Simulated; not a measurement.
## Run report: Ta$_{2}$Si, single-point calculation

System: Ta$_{2}$Si (slab, 18 atoms in the cell).
Method: DFT, PBE, plane waves, PAW, no spin polarisation.

The structure derives from a Materials Project entry. Figures and captions count atoms from 1; the log counts them from 0 in places.

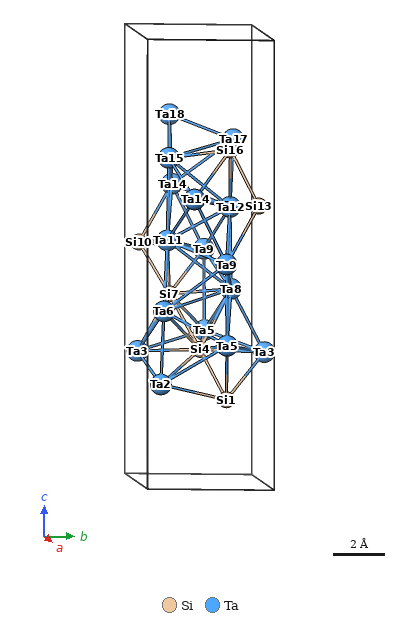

**Figure 1.** The structure (ball-and-stick view of the cell of the calculation, with the vacuum cut short, seen slightly off an axis; atoms are numbered from 1 in the order of the input). An atom can appear more than once, as a periodic image.

**The input**
```yaml
crystal:
  lattice:
    - [5.0628545095, 0.0, 0.0]
    - [1.2755609851, 4.8995346675, 0.0]
    - [0.0, 0.0, 26.4456390711]
  atoms:
    - { symbol: Si, position: [0.6998520064, 0.6754965589, 0.2824465199] }
    - { symbol: Ta, position: [0.8407888544, 0.1338952652, 0.3080481169] }
    - { symbol: Ta, position: [0.3591992147, 0.0351124626, 0.3473365792] }
    - { symbol: Si, position: [0.4756909962, 0.5078834966, 0.3532531189] }
    - { symbol: Ta, position: [0.9543496761, 0.6353778247, 0.3703795468] }
    - { symbol: Ta, position: [0.8217111136, 0.1611067576, 0.4186428906] }
    - { symbol: Si, position: [0.2935651029, 0.2980508465, 0.4329809038] }
    - { symbol: Ta, position: [0.441473962, 0.7581357053, 0.4446786812] }
    - { symbol: Ta, position: [0.9571495113, 0.6305607405, 0.4937236598] }
    - { symbol: Si, position: [0.0962680876, 0.0933263332, 0.5063654882] }
    - { symbol: Ta, position: [0.559430413, 0.2350564534, 0.5200864199] }
    - { symbol: Ta, position: [0.4253794408, 0.7522529555, 0.5686549228] }
    - { symbol: Si, position: [0.8839058242, 0.898407627, 0.5811440178] }
    - { symbol: Ta, position: [0.0349896351, 0.364630527, 0.5937676845] }
    - { symbol: Ta, position: [0.5581370728, 0.2467947117, 0.645315259] }
    - { symbol: Si, position: [0.6810670304, 0.7110054844, 0.6610996052] }
    - { symbol: Ta, position: [0.1543824531, 0.8263680779, 0.6651616842] }
    - { symbol: Ta, position: [0.0657150108, 0.3395935772, 0.6999758324] }
basis:
  ecutwfc: 420
kpoints:
  mp_grid: { grid: [7, 7, 1] }
hamiltonian:
  xc: pbe
scf:
  occupations: { method: gaussian, width: 0.1 }
  algorithm: density_mixing
output:
  forces: true
  eigenvalues: true
efield:
  axis: 3
  dipole_correction: true
  ramp_width: 0.04
```

Launch command:
```bash
dft run input.yaml --threads 2 --pin off --max-ram 5120MiB --backend cpu --events-out ev --progress --plain --runs-dir out
```

**What the program printed**
```
Engine: dft, x86_64-unknown-linux-gnu
Pseudopotentials: kind: paw
Pseudopotential: Si, paw, valence charge 4, recommended cutoff 420 eV (normal), Si.paw
Pseudopotential: Ta, paw, valence charge 13, recommended cutoff 420 eV (normal), Ta.paw
Functional definition: PBE
  parameter kappa = 0.804
  parameter beta = 0.06672455060314922
  exchange = pbe_x(kappa = kappa, mu = beta*pi^2/3)
  correlation = pbe_c(beta = beta)
Crystal: 18 atoms, lattice volume = 656.001 Å³
Basis set: ecut = 420 eV, 12895 PW (Γ), exchange–correlation on 72×72×360 points (8 copies of the dense FFT grid, shifted against one another)
Bands: 108, of which v1, the nominal top of the filled ones, is band 90 counted from 1 (89 counted from 0)
Symmetry: 1 space group operations
Space group: P1 (ITA 1), of the structure as read, at distance tolerance 8.7e-5 Å
k-points: 25 of 49 (time reversal used)
Non-local potential: Si, projectors of the file, l = 0: 2, l = 1: 2, l = 2: 2
Non-local potential: Ta, projectors of the file, l = 0: 3, l = 1: 2, l = 2: 2, l = 3: 1
PAW form: soft (Blöchl's): semilocal exchange-correlation on the pseudo side does not see the compensation charge
PAW one-centre angular grid: Si, 110 points (default); XC on 64 Gauss nodes
PAW one-centre angular grid: Ta, 590 points (default); XC on 64 Gauss nodes
Initial density: superposition of atomic densities (neutral atoms: chi_scale 0, normalization atom), corrected by the library's trained network
Initial wavefunctions: pseudopotential atomic-orbital guess
Functional: x = pbe(κ = 0.804, μ = 0.2195149727645171), c = pbe(β = 0.06672455060314922)
SCF iter   1: F=—  HF=-123003.122180 eV  |F-HF|=—  |Δ(HF+E_count)|=         —  Δρ=4.27e-3  dr2=4.49e-1  ethr=1.77e-3  p=0.132 e·Å  D=3.64e-2 V/Å  ΔV_dip=-0.96 eV  dr2_dipole=1.32e-1  V_vac-E_F(+/−)=3.61/4.57 eV  ⟨swp⟩=9.8  Hψ=14147  notcnv=0
efield: sawtooth ramp at fractional position 0.9712 (placed from the atoms, in the widest stretch of the axis that holds none; the zero of the levels goes with the place), width 0.0400; the density the first Hamiltonian is built on has a dipole p = 0.132 e·Å; the dipole correction subtracts the counter field D = 3.64e-2 V/Å, which shifts the + side's vacuum level by -0.96 eV against the − side's; the planar-averaged density in the ramp window peaks in size at 3.9e-5 e/Å³
preconditioner: auto → LDOS  [metal: Δε(μ)=0.005 eV  Ē_g=4.829 eV  σ=0.100 eV  W_gap=0.03  n_scr=118 (ndim 8)  ℏωp=13.3 eV  f_vac=0.476  D(μ)=11.22/eV (n_scr^D=72)  β→1.0]
SCF iter   2: F=—  HF=-123003.110760 eV  |F-HF|=—  |Δ(HF+E_count)|=   1.14e-2  Δρ=1.59e-3  dr2=4.31e-2  ethr=2.49e-4  p=0.128 e·Å  D=3.54e-2 V/Å  ΔV_dip=-0.94 eV  dr2_dipole=6.22e-3  V_vac-E_F(+/−)=3.52/4.45 eV  ⟨swp⟩=2.8  Hψ=4245  notcnv=0  defer=59
SCF iter   3: F=—  HF=-123003.106779 eV  |F-HF|=—  |Δ(HF+E_count)|=   3.98e-3  Δρ=5.74e-4  dr2=8.59e-3  ethr=2.39e-5  p=0.132 e·Å  D=3.64e-2 V/Å  ΔV_dip=-0.96 eV  dr2_dipole=1.65e-3  V_vac-E_F(+/−)=3.50/4.47 eV  ⟨swp⟩=2.1  Hψ=3825  notcnv=0  defer=59
SCF iter   4: F=—  HF=-123003.105989 eV  |F-HF|=—  |Δ(HF+E_count)|=   7.90e-4  Δρ=1.55e-4  dr2=7.61e-4  ethr=4.77e-6  p=0.133 e·Å  D=3.67e-2 V/Å  ΔV_dip=-0.97 eV  dr2_dipole=1.44e-4  V_vac-E_F(+/−)=3.49/4.46 eV  ⟨swp⟩=2.0  Hψ=3572  notcnv=0  defer=59
SCF iter   5: F=—  HF=-123003.105976 eV  |F-HF|=—  |Δ(HF+E_count)|=   1.25e-5  Δρ=6.05e-5  dr2=8.74e-5  ethr=4.23e-7  p=0.134 e·Å  D=3.69e-2 V/Å  ΔV_dip=-0.98 eV  dr2_dipole=1.02e-5  V_vac-E_F(+/−)=3.48/4.45 eV  ⟨swp⟩=2.2  Hψ=3614  notcnv=0  defer=59
SCF iter   6: F=—  HF=-123003.106166 eV  |F-HF|=—  |Δ(HF+E_count)|=   1.90e-4  Δρ=2.32e-5  dr2=1.09e-5  ethr=4.86e-8  p=0.135 e·Å  D=3.71e-2 V/Å  ΔV_dip=-0.98 eV  dr2_dipole=1.03e-9  V_vac-E_F(+/−)=3.47/4.45 eV  ⟨swp⟩=2.0  Hψ=3776  notcnv=0  defer=25
SCF iter   7: F=—  HF=-123003.106168 eV  |F-HF|=—  |Δ(HF+E_count)|=   2.15e-6  Δρ=8.70e-6  dr2=1.63e-6  ethr=6.07e-9  p=0.135 e·Å  D=3.72e-2 V/Å  ΔV_dip=-0.98 eV  dr2_dipole=1.14e-7  V_vac-E_F(+/−)=3.47/4.45 eV  ⟨swp⟩=3.1  Hψ=5083  notcnv=0  defer=25
SCF iter   8: F=—  HF=-123003.106169 eV  |F-HF|=—  |Δ(HF+E_count)|=   4.67e-7  Δρ=3.46e-6  dr2=2.15e-7  ethr=9.06e-10  p=0.135 e·Å  D=3.73e-2 V/Å  ΔV_dip=-0.99 eV  dr2_dipole=2.78e-8  V_vac-E_F(+/−)=3.47/4.45 eV  ⟨swp⟩=2.2  Hψ=3826  notcnv=0  defer=25
SCF iter   9: F=-123003.106169 eV  HF=-123003.106169 eV  |F-HF|=3.99e-9  |Δ(HF+E_count)|=   1.57e-7  Δρ=1.23e-6  dr2=3.10e-8  ethr=5.56e-11  p=0.135 e·Å  D=3.73e-2 V/Å  ΔV_dip=-0.99 eV  dr2_dipole=1.95e-9  V_vac-E_F(+/−)=3.47/4.45 eV  ⟨swp⟩=18.9  Hψ=14128  notcnv=0
SCF 1 converged in 9 iterations: F = -123003.106169 eV  dr2 = 3.10e-8
  greatest PAW one-centre occupation: 1.000 electrons in one spin orbital (limit 2), on the Ta atom at site 17 (counted from 0), in its partial waves of l = 0
```

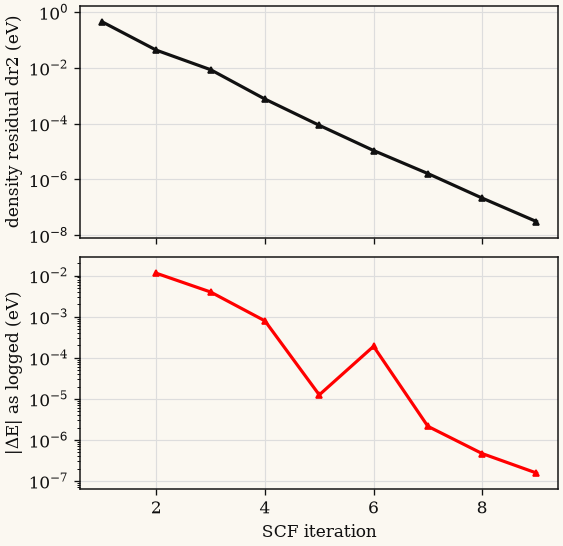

**Figure 2.** Convergence of the self-consistent field: density residual dr2 and size of the energy change against the SCF iteration. The residual falls at every step.

```
SCF converged after 9 iterations
Free energy (F): -123003.106169 eV
Harris-Foulkes:  -123003.106169 eV  (|F-HF|=3.99e-9)
Internal energy: -123003.049781 eV  (E = F + TS)
E sigma→0 (E₀):  -123003.077975 eV
Entropy (-TS):   -0.056388 eV (-3.133 meV/atom)
Fermi energy:    5.549848 eV
Dipole field:    D = 0.037241 V/Å  (p = 0.135008 e·Å, saw-weighted, corrected)
Work function:   Φ+ = 3.4669 eV   Φ− = 4.4518 eV
Levels:          The Fermi level and band energies are counted from a zero that moves with the ramp; work functions are not
--- Per-component energies (eV) ---
  E_band       = -3384.866815
  E_kinetic    = 4637.321040
  E_local      = -170484.817478  (includes V_loc(G=0)·N_el)
  E_nonlocal   = 328.437412
  E_hartree    = 83119.227368
  E_xc         = -2955.192715
  E_vxc        = -2732.198601  (∫ρ·V_xc dr)
  E_paw        = -103835.578546  (= ΣΔE_a)
  E_vpaw       = -1370.286445  (= ΣTr[D̂ρ^β])
  E_aug_tail   = 0.001811  (compensation charges beyond the density's cutoff)
  E_efield     = 0.002514  (sawtooth field / dipole correction)
  E_vefield    = -1.803326  (∫n·V_field dr)
  E_ewald      = 66187.548814
  E_smearing   = -0.056388  (= −TS)
  E_closure    = 0.000000  (closes the sum)
  Σ components = -123003.106169   (vs F -123003.106169, Δ=0.00e0)
--- Forces (eV/Å), atoms counted from 1 ---
  atom   1  Si    -0.00029609     0.00206702    -0.00167364
  atom   2  Ta    -0.00135582    -0.00077004     0.00254334
  atom   3  Ta     0.00174358    -0.00051467     0.00297679
  atom   4  Si    -0.00008977    -0.00109715    -0.00496316
  atom   5  Ta     0.00248654     0.00014345     0.00055705
  atom   6  Ta    -0.00048732     0.00163952    -0.00046889
  atom   7  Si     0.00029156     0.00288162     0.00158929
  atom   8  Ta    -0.00228225    -0.00222085    -0.00049120
  atom   9  Ta    -0.00187954    -0.00170876     0.00082988
  atom  10  Si    -0.00194649     0.00019357    -0.00306747
  atom  11  Ta     0.00607664    -0.00127088     0.00038806
  atom  12  Ta     0.00314502    -0.00042012     0.00016353
  atom  13  Si    -0.00336556     0.00198704    -0.00135135
  atom  14  Ta    -0.00047426     0.00061613     0.00395408
  atom  15  Ta    -0.00050748    -0.00204634     0.00009167
  atom  16  Si     0.00618168    -0.00265933    -0.00094626
  atom  17  Ta    -0.00516087    -0.00051467     0.00121715
  atom  18  Ta    -0.00206792     0.00367852    -0.00132145
  max |Σ_I F_I| component: 2.74e-5 eV/Å
--- Band table (eV; the first three rows and the last of 25) ---
  k-point 0: bands = ["-62.2554", "-62.2542", "-62.2251", "-62.2114", "-62.1931", "-62.1883", "-62.1793", "-62.1697", "-62.1618", "-62.1457", "-62.0476", "-62.0082", "-29.1510", "-29.0966", "-29.0561", "-29.0445", "-29.0312", "-28.9896", "-28.9588", "-28.9388", "-28.9028", "-28.8925", "-28.8653", "-28.8471", "-28.8399", "-28.8356", "-28.8269", "-28.8133", "-28.7973", "-28.7747", "-28.7485", "-28.7198", "-28.7065", "-28.6730", "-28.6526", "-28.6341", "-28.6154", "-28.6095", "-28.5186", "-28.4812", "-28.4508", "-28.4015", "-28.3788", "-28.3581", "-28.3442", "-28.3385", "-28.1453", "-28.0750", "-6.0050", "-5.1841", "-4.2373", "-3.1476", "-2.1789", "-1.3526", "0.4054", "0.4743", "0.8359", "1.0330", "1.1519", "1.2093", "1.5257", "1.6615", "1.8699", "2.0811", "2.2449", "2.4377", "2.6929", "2.7559", "2.9654", "3.1117", "3.1366", "3.1859", "3.2402", "3.2846", "3.3866", "3.4229", "3.7006", "3.7988", "4.0006", "4.0252", "4.1595", "4.3355", "4.4101", "4.6019", "4.6804", "4.8775", "5.1191", "5.1646", "5.3199", "5.5503", "5.8069", "5.9000", "6.1628", "6.3267", "6.3586", "6.6771", "6.8287", "6.8847", "6.9750", "7.0067", "7.0666", "7.2009", "7.2639", "7.4167", "7.5387", "7.6443", "7.7556", "7.7724"]
  k-point 1: bands = ["-62.2543", "-62.2530", "-62.2247", "-62.2111", "-62.1951", "-62.1873", "-62.1783", "-62.1691", "-62.1611", "-62.1475", "-62.0504", "-62.0082", "-29.1518", "-29.0954", "-29.0518", "-29.0324", "-29.0209", "-28.9831", "-28.9581", "-28.9313", "-28.9127", "-28.8995", "-28.8718", "-28.8574", "-28.8409", "-28.8322", "-28.8133", "-28.8081", "-28.7939", "-28.7719", "-28.7473", "-28.7279", "-28.6920", "-28.6764", "-28.6545", "-28.6273", "-28.6128", "-28.6015", "-28.5139", "-28.4895", "-28.4495", "-28.4120", "-28.3863", "-28.3596", "-28.3518", "-28.3364", "-28.1458", "-28.1084", "-5.8783", "-5.0764", "-4.1646", "-3.1206", "-2.1509", "-1.2978", "-0.0635", "0.3339", "0.6076", "0.9137", "1.0650", "1.2944", "1.6122", "1.8525", "1.9257", "2.0986", "2.3448", "2.4255", "2.6789", "2.8450", "2.9513", "3.0421", "3.1336", "3.1978", "3.2343", "3.3097", "3.3857", "3.4229", "3.6541", "3.6872", "3.8292", "4.0356", "4.1407", "4.3155", "4.3993", "4.5187", "4.6112", "4.8155", "5.0846", "5.2404", "5.4239", "5.5225", "5.7060", "5.8760", "6.0548", "6.2249", "6.4036", "6.4793", "6.6015", "6.7106", "6.8591", "6.9684", "7.0126", "7.2153", "7.3789", "7.5941", "7.6633", "7.7606", "7.8250", "7.9357"]
  k-point 2: bands = ["-62.2527", "-62.2491", "-62.2233", "-62.2105", "-62.2001", "-62.1847", "-62.1759", "-62.1677", "-62.1584", "-62.1522", "-62.0573", "-62.0082", "-29.1485", "-29.0948", "-29.0567", "-29.0299", "-28.9867", "-28.9602", "-28.9518", "-28.9387", "-28.9108", "-28.8943", "-28.8787", "-28.8582", "-28.8374", "-28.8281", "-28.8128", "-28.7949", "-28.7851", "-28.7603", "-28.7482", "-28.7322", "-28.6825", "-28.6782", "-28.6502", "-28.6223", "-28.6070", "-28.5815", "-28.5164", "-28.4889", "-28.4508", "-28.4417", "-28.4010", "-28.3665", "-28.3605", "-28.3362", "-28.1943", "-28.1467", "-5.5379", "-4.8072", "-4.0155", "-3.0904", "-2.0972", "-1.1716", "-0.7493", "-0.0461", "0.3636", "0.7163", "1.0458", "1.2845", "1.5009", "1.8196", "1.9524", "2.1448", "2.3002", "2.5107", "2.6410", "2.7886", "2.9689", "3.0358", "3.1154", "3.1958", "3.2278", "3.3360", "3.4269", "3.4858", "3.5817", "3.6484", "3.7148", "3.8886", "4.0701", "4.2875", "4.2996", "4.4518", "4.5939", "4.6552", "5.0121", "5.2804", "5.4193", "5.5507", "5.7005", "5.8466", "5.9520", "6.0311", "6.1874", "6.3722", "6.5555", "6.5903", "6.8391", "6.9277", "7.0544", "7.2174", "7.5138", "7.7146", "7.8020", "7.8601", "8.0885", "8.1959"]
  k-point 24: bands = ["-62.2485", "-62.2430", "-62.2211", "-62.2022", "-62.1976", "-62.1911", "-62.1827", "-62.1807", "-62.1619", "-62.1475", "-62.0504", "-62.0137", "-29.1739", "-29.1090", "-29.0672", "-29.0052", "-28.9986", "-28.9701", "-28.9371", "-28.9218", "-28.9075", "-28.8979", "-28.8835", "-28.8533", "-28.8425", "-28.8203", "-28.7907", "-28.7833", "-28.7592", "-28.7475", "-28.7399", "-28.7214", "-28.6983", "-28.6718", "-28.6425", "-28.6181", "-28.5835", "-28.5528", "-28.5130", "-28.4967", "-28.4634", "-28.4382", "-28.4177", "-28.3941", "-28.3691", "-28.3532", "-28.2899", "-28.1093", "-4.9963", "-4.5058", "-3.9352", "-3.1515", "-2.1877", "-1.2121", "-1.0507", "-0.2712", "0.2363", "0.4500", "0.8113", "1.0993", "1.5059", "1.7319", "1.9306", "2.0443", "2.1838", "2.4669", "2.5817", "2.8011", "2.8713", "2.9953", "3.0910", "3.1517", "3.2432", "3.4089", "3.4582", "3.5607", "3.6226", "3.7116", "3.8942", "3.9059", "4.0094", "4.1486", "4.2972", "4.4079", "4.5832", "4.7210", "4.8312", "5.0253", "5.1645", "5.3714", "5.6017", "5.8205", "5.9634", "6.1445", "6.2330", "6.4032", "6.6208", "6.8389", "6.9428", "7.0708", "7.1936", "7.3293", "7.5179", "7.6859", "7.8743", "7.9729", "8.1143", "8.3165"]
```

**Summary**

- outcome: converged
- electrons treated: 180
- free energy: −123003.1062 eV
- Fermi energy: 5.550 eV
- gap on the k-point mesh: none (metallic)
- largest force (length of the vector): 0.007 eV/Å
- hardware: 2 threads of Intel Xeon @ 2.50GHz (Skylake/Cascade Lake), 189 GiB of memory available, shared host
- wall time: 3 min (CPU time 5.9 min)
- peak memory: 1.9 GiB

**Notes**

Settings chosen away from the usual ones: scf.algorithm set to density_mixing. Spin–orbit coupling is left out, which matters for Ta.
